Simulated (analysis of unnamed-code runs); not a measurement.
# Polaron hop: hole on F in BaF₂

In BaF₂ (Fm3̄m) one electron was removed, and the hole traps itself on an F atom with the lattice distorted round it. The picture follows the energy (PBEsol+U, 81 atoms) while all atoms move in a straight line from the structure with the hole on one atom to that with it on another, 4.3 Å away, keeping the lowest state found at each point.

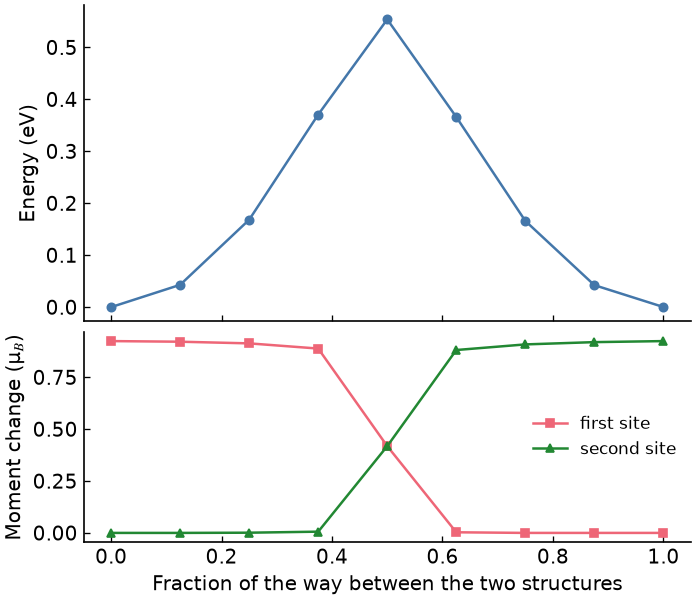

The energy rises to 0.55 eV halfway, and both ends are alike. At the start the hole sits on the first F atom, whose moment differs from that in the host by 0.92 μB; at the end it sits on the second. At the top both atoms share it (0.42 and 0.42 μB). The straight line between the structures isn't the lowest path, and only a few of its points were run, so this is a rough figure for the barrier. Both the trapping and the barrier depend on the U that was chosen. A hole shared by two neighbouring anions wasn't compared.

Unless a measurement is named, the values are calculated.

Measured cost of this study's runs, whether or not they are used above (BaF2, 81 atoms, k-mesh 1×1×1, cutoff 420 eV), all on 4 threads of Arm Neoverse V1, shared host:

| run | level | charge | runs | wall time |
| --- | --- | --- | --- | --- |
| relaxation of atoms | PBEsol+U | 0 | 1 | 84 s |
| relaxation of atoms | PBEsol+U, spin-polarised | +1 | 2 | 18 to 21 min each |
| SCF, from a saved state | PBEsol+U, spin-polarised | +1 | 10 | 97 s to 19 min each |
| SCF | PBEsol+U, spin-polarised | +1 | 1 | 21 min |

Each time is that of one step. Some steps read the files of earlier runs, which need not all be listed here.
